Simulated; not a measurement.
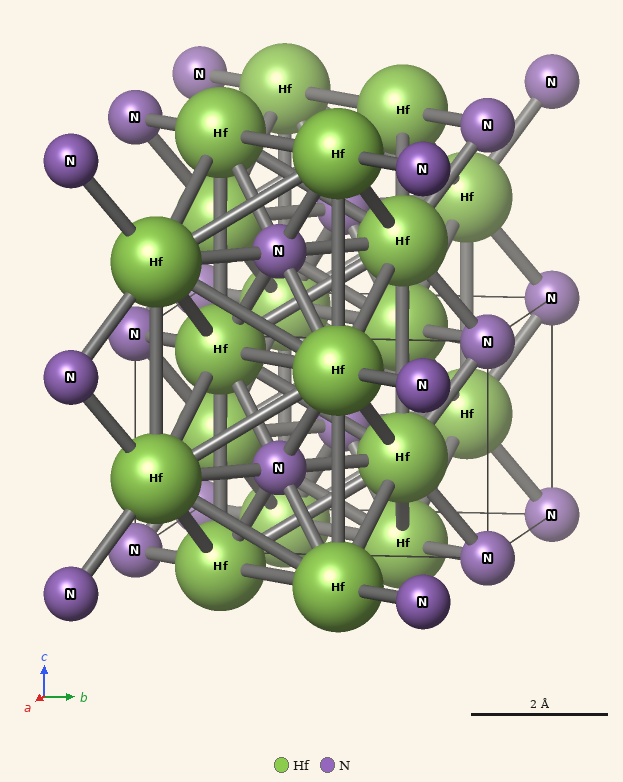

Fig. 1: The input geometry (ball-and-stick view of the cell of the calculation, repeated 2 × 1 × 2, seen slightly off an axis).

# Single-point calculation of Hf2N

Hf2N (6 atoms in the cell), computed with DFT, PBEsol, plane waves, PAW, no spin polarisation.

The structure derives from a Materials Project entry.

The input
```yaml
crystal:
  lattice:
    - [5.2955389385, 0.0, 0.0]
    - [0.0, 5.2955389385, 0.0]
    - [0.0, 0.0, 3.2274489605]
  atoms:
    - { symbol: Hf, position: [0.2954633036, 0.2954633036, 0.0] }
    - { symbol: Hf, position: [0.7045366964, 0.7045366964, 0.0] }
    - { symbol: Hf, position: [0.7954633036, 0.2045366964, 0.5] }
    - { symbol: Hf, position: [0.2045366964, 0.7954633036, 0.5] }
    - { symbol: "N", position: [0.0, 0.0, 0.0] }
    - { symbol: "N", position: [0.5, 0.5, 0.5] }
basis:
  ecutwfc: 420
kpoints:
  mp_grid: { grid: [5, 5, 8] }
hamiltonian:
  xc: pbesol
scf:
  occupations: { method: gaussian, width: 0.1 }
  initial_density: { chi_scale: 0.3 }
output:
  forces: true
  eigenvalues: true
  stress: true
```

Hardware: 4 threads of Arm Neoverse V1, 24 GiB of memory available, shared host.

Command:
```bash
dft run input.yaml --threads 4 --pin off --max-ram 10240MiB --backend cpu --events-out ev --progress --plain --runs-dir out
```

Output
```
Engine: dft, aarch64-unknown-linux-gnu
Pseudopotentials: kind: paw
Pseudopotential: Hf, paw, valence charge 26, recommended cutoff 420 eV (normal), Hf.paw
Pseudopotential: N, paw, valence charge 5, recommended cutoff 420 eV (normal), N.paw
Functional definition: PBEsol
  exchange = pbesol_x
  correlation = pbesol_c
Crystal: 6 atoms, lattice volume = 90.506 Å³
Basis set: ecut = 420 eV, 1795 PW (Γ), exchange–correlation on 72×72×48 points (8 copies of the dense FFT grid, shifted against one another)
Bands: 69, of which v1, the nominal top of the filled ones, is band 57 counted from 1 (56 counted from 0)
Symmetry: 16 space group operations
Space group: P42/mnm (ITA 136), of the structure as read, at distance tolerance 4.5e-5 Å
k-points: 30 of 200
Non-local potential: Hf, projectors of the file, l = 0: 3, l = 1: 2, l = 2: 2, l = 3: 3
Non-local potential: N, projectors of the file, l = 0: 2, l = 1: 2, l = 2: 1
PAW form: soft (Blöchl's): semilocal exchange-correlation on the pseudo side does not see the compensation charge
PAW frozen core: Hf, regenerated for the run's functional, and the local potential with it (the file was generated under x = pbe(κ = 0.804, μ = 0.2195149727645171), c = pbe(β = 0.06672455060314922))
PAW frozen core: N, regenerated for the run's functional, and the local potential with it (the file was generated under x = pbe(κ = 0.804, μ = 0.2195149727645171), c = pbe(β = 0.06672455060314922))
PAW one-centre angular grid: Hf, 590 points (default); XC on 64 Gauss nodes
PAW one-centre angular grid: N, 110 points (default); XC on 64 Gauss nodes
Initial density: superposition of atomic densities (chi_scale 0.3, normalization cell, long waves kept (reshape's long-wave potential 0.01 eV rms))
Initial wavefunctions: pseudopotential atomic-orbital guess
Functional: x = pbesol(κ = 0.804, μ = 0.12345679012345678), c = pbesol(β = 0.046)
SCF iter   1: F=—  HF=-63182.814202 eV  |F-HF|=—  |Δ(HF+E_count)|=         —  Δρ=2.95e-1  dr2=1.17e2  ethr=3.10e-3  ⟨swp⟩=4.8  Hψ=6096  notcnv=0  defer=16
preconditioner: auto → Kerker (q_TF=auto, 2.835 Å⁻¹)  [metal: Δε(μ)=0.045 eV  Ē_g=18.208 eV  σ=0.100 eV  W_gap=0.25  n_scr=38 (ndim 8)  ℏωp=40.2 eV  f_vac=0.000  D(μ)=3.42/eV (n_scr^D=30)]
SCF iter   2: F=—  HF=-63158.531982 eV  |F-HF|=—  |Δ(HF+E_count)|=    2.43e1  Δρ=6.00e-2  dr2=6.18e0  ethr=3.10e-3  ⟨swp⟩=4.0  Hψ=5470  notcnv=0  defer=152
preconditioner: auto → Resta (q_TF=auto, 2.835 Å⁻¹)  ε∞=6.2  [insulator: Δε(μ)=0.133 eV  Ē_g=17.666 eV  σ=0.100 eV  W_gap=0.50  n_scr=38 (ndim 8)  ℏωp=40.2 eV  f_vac=0.000  D(μ)=1.75/eV (n_scr^D=8)  ε∞_Penn≈6.2]
SCF iter   3: F=—  HF=-63157.453302 eV  |F-HF|=—  |Δ(HF+E_count)|=    1.08e0  Δρ=2.97e-2  dr2=1.05e0  ethr=3.10e-3  ⟨swp⟩=2.6  Hψ=3824  notcnv=0  defer=156
SCF iter   4: F=—  HF=-63157.256060 eV  |F-HF|=—  |Δ(HF+E_count)|=   1.97e-1  Δρ=1.28e-2  dr2=2.10e-1  ethr=9.23e-4  ⟨swp⟩=2.5  Hψ=4009  notcnv=0  defer=154
SCF iter   5: F=—  HF=-63157.083196 eV  |F-HF|=—  |Δ(HF+E_count)|=   1.73e-1  Δρ=4.71e-3  dr2=1.27e-2  ethr=1.84e-4  ⟨swp⟩=2.3  Hψ=3791  notcnv=0  defer=156
SCF iter   6: F=—  HF=-63157.084966 eV  |F-HF|=—  |Δ(HF+E_count)|=   1.77e-3  Δρ=2.69e-3  dr2=5.01e-3  ethr=1.12e-5  ⟨swp⟩=2.0  Hψ=3636  notcnv=0  defer=156
SCF iter   7: F=—  HF=-63157.083250 eV  |F-HF|=—  |Δ(HF+E_count)|=   1.72e-3  Δρ=5.23e-4  dr2=1.71e-4  ethr=4.40e-6  ⟨swp⟩=2.0  Hψ=3146  notcnv=0  defer=156
SCF iter   8: F=—  HF=-63157.083184 eV  |F-HF|=—  |Δ(HF+E_count)|=   6.64e-5  Δρ=4.75e-5  dr2=2.32e-6  ethr=1.50e-7  ⟨swp⟩=2.0  Hψ=3158  notcnv=0  defer=156
SCF iter   9: F=—  HF=-63157.083172 eV  |F-HF|=—  |Δ(HF+E_count)|=   1.18e-5  Δρ=1.32e-5  dr2=9.71e-8  ethr=8.77e-11  ⟨swp⟩=12.4  Hψ=13672  notcnv=0
SCF iter  10: F=-63157.083172 eV  HF=-63157.083172 eV  |F-HF|=1.64e-9  |Δ(HF+E_count)|=   2.35e-8  Δρ=2.31e-6  dr2=4.40e-9  ethr=8.52e-11  ⟨swp⟩=5.0  Hψ=7998  notcnv=0
SCF 1 converged in 10 iterations: F = -63157.083172 eV  dr2 = 4.40e-9
  greatest PAW one-centre occupation: 0.998 electrons in one spin orbital (limit 2), on the Hf atom at site 3 (counted from 0), in its partial waves of l = 3
```

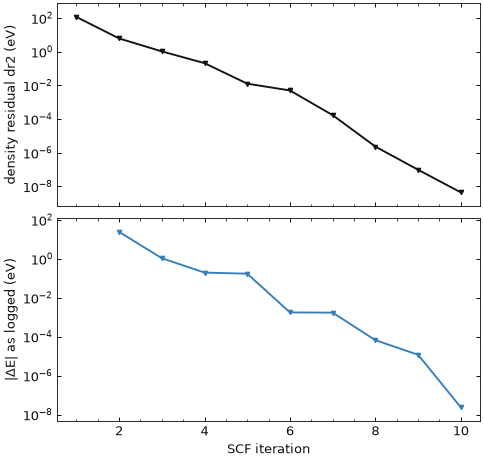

Fig. 2: Convergence of the self-consistent field: density residual dr2 and size of the energy change against the SCF iteration. The residual falls at every step.

```
SCF converged after 10 iterations
Free energy (F): -63157.083172 eV
Harris-Foulkes:  -63157.083172 eV  (|F-HF|=1.64e-9)
Internal energy: -63157.066335 eV  (E = F + TS)
E sigma→0 (E₀):  -63157.074753 eV
Entropy (-TS):   -0.016837 eV (-2.806 meV/atom)
Fermi energy:    21.203917 eV
--- Per-component energies (eV) ---
  E_band       = 411.465183
  E_kinetic    = 1963.739372
  E_local      = -19854.248878  (includes V_loc(G=0)·N_el)
  E_nonlocal   = -4862.548425
  E_hartree    = 9372.749883
  E_xc         = -1313.238385
  E_vxc        = -1220.711962  (∫ρ·V_xc dr)
  E_paw        = -27474.223488  (= ΣΔE_a)
  E_vpaw       = 5639.734148  (= ΣTr[D̂ρ^β])
  E_aug_tail   = 0.000184  (compensation charges beyond the density's cutoff)
  E_ewald      = -20994.357162
  E_core_change = 5.060564  (= ΣΔE_core)
  E_smearing   = -0.016837  (= −TS)
  E_closure    = -0.000000  (closes the sum)
  Σ components = -63157.083172   (vs F -63157.083172, Δ=0.00e0)
--- Forces (eV/Å), atoms counted from 1 ---
  atom   1  Hf    -0.01666404    -0.01666404     0.00000000
  atom   2  Hf     0.01666404     0.01666404     0.00000000
  atom   3  Hf    -0.01666404     0.01666404     0.00000000
  atom   4  Hf     0.01666404    -0.01666404     0.00000000
  atom   5  N      0.00000000     0.00000000     0.00000000
  atom   6  N      0.00000000     0.00000000     0.00000000
  max |Σ_I F_I| component: 5.20e-17 eV/Å
--- Stress (GPa, compression-positive) ---
       -0.225962       0.000000       0.000000
        0.000000      -0.225962       0.000000
        0.000000       0.000000       0.350543
  P = ⅓ Tr σ = -0.0338 GPa (-0.338 kbar)
--- Band table (eV; the first three rows and the last of 30) ---
  k-point 0: bands = ["-40.4392", "-40.3706", "-40.3706", "-40.3406", "-9.9677", "-9.4455", "-9.3833", "-9.3833", "-9.1520", "-8.9955", "-8.9065", "-8.9065", "-8.7771", "-8.7771", "-8.7770", "-8.7365", "4.9523", "6.7838", "9.6010", "9.6072", "9.6072", "9.6270", "9.6397", "9.6517", "9.6517", "9.6528", "9.6528", "9.6564", "9.6612", "9.6619", "9.6634", "9.6645", "9.6645", "9.6802", "9.6825", "9.6825", "9.6927", "9.6927", "9.6930", "9.6950", "9.6988", "9.7181", "9.7200", "9.7294", "9.7294", "9.7644", "14.3599", "14.3599", "15.6047", "16.3907", "16.6529", "16.6529", "17.7065", "19.0180", "21.0865", "21.9681", "22.2224", "22.3220", "22.3220", "22.7559", "22.9547", "22.9547", "23.9561", "24.3240", "24.4697", "24.4697", "27.3766", "27.3766", "27.9138"]
  k-point 1: bands = ["-40.4329", "-40.3681", "-40.3681", "-40.3418", "-9.9273", "-9.4141", "-9.3548", "-9.3548", "-9.1984", "-9.0244", "-8.9706", "-8.9706", "-8.8598", "-8.7913", "-8.7913", "-8.7584", "5.0816", "6.7600", "9.6077", "9.6146", "9.6146", "9.6329", "9.6383", "9.6412", "9.6412", "9.6542", "9.6546", "9.6546", "9.6577", "9.6610", "9.6672", "9.6719", "9.6719", "9.6793", "9.6793", "9.6849", "9.6891", "9.6959", "9.6959", "9.6964", "9.7037", "9.7161", "9.7183", "9.7235", "9.7235", "9.7578", "14.6363", "14.6363", "15.1907", "16.6611", "16.6611", "16.9027", "17.3905", "19.3001", "20.8783", "21.2923", "21.2923", "21.5246", "22.5067", "23.1684", "23.8483", "23.8483", "24.2197", "24.3529", "24.3529", "24.8377", "27.3719", "27.5929", "27.5929"]
  k-point 2: bands = ["-40.4162", "-40.3620", "-40.3620", "-40.3463", "-9.8183", "-9.3263", "-9.2974", "-9.2769", "-9.2769", "-9.1401", "-9.1174", "-9.1174", "-9.0306", "-8.8398", "-8.8398", "-8.8233", "5.4052", "6.6622", "9.6249", "9.6277", "9.6277", "9.6342", "9.6342", "9.6381", "9.6481", "9.6485", "9.6514", "9.6565", "9.6565", "9.6700", "9.6700", "9.6706", "9.6786", "9.6790", "9.6838", "9.6851", "9.6851", "9.6904", "9.6991", "9.6994", "9.6994", "9.7116", "9.7116", "9.7138", "9.7384", "9.7392", "14.7691", "15.2955", "15.2955", "16.6558", "16.6558", "16.6742", "17.7655", "19.9285", "20.3224", "20.3224", "20.4240", "20.7924", "23.0563", "24.0408", "24.0408", "24.2529", "24.5191", "24.6649", "24.6649", "26.2142", "27.0803", "27.1301", "27.2965"]
  k-point 29: bands = ["-40.3712", "-40.3712", "-40.3548", "-40.3547", "-9.7794", "-9.7627", "-9.5293", "-9.5267", "-9.1448", "-9.0426", "-9.0235", "-9.0000", "-8.9971", "-8.9395", "-8.8708", "-8.8700", "6.0803", "6.0958", "9.6332", "9.6348", "9.6467", "9.6509", "9.6510", "9.6522", "9.6523", "9.6525", "9.6538", "9.6543", "9.6566", "9.6619", "9.6712", "9.6719", "9.6782", "9.6826", "9.6839", "9.6874", "9.6881", "9.6881", "9.6931", "9.6970", "9.6977", "9.6998", "9.7007", "9.7007", "9.7366", "9.7414", "14.7943", "15.3282", "15.7751", "16.2603", "16.3402", "16.4150", "19.3268", "19.4711", "20.0226", "20.5088", "20.6971", "20.7905", "21.9622", "22.5833", "24.2455", "24.6820", "25.8580", "25.9678", "26.6831", "26.8770", "27.4705", "27.7968", "27.7973"]
```

Key numbers

| quantity | value |
| --- | --- |
| outcome | converged |
| space group (tolerance 0.01 Å) | P4₂/mnm (136) |
| electrons treated | 114 |
| free energy | −63157.0832 eV |
| Fermi energy | 21.204 eV |
| gap on the k-point mesh | none (metallic) |
| pressure | −0.03 GPa |
| largest force (length of the vector) | 0.024 eV/Å |
| wall time | 4.7 s (CPU time 18 s) |
| peak memory | 0.5 GiB |

Settings chosen away from the usual ones: scf.initial_density.chi_scale set to 0.3; kpoints.mp_grid.grid set to [5, 5, 8] (from [8, 8, 12]). These settings are looser than, or depart from, a standard set-up, so the numbers are not reference values for this system. Spin–orbit coupling is left out, which matters for Hf.
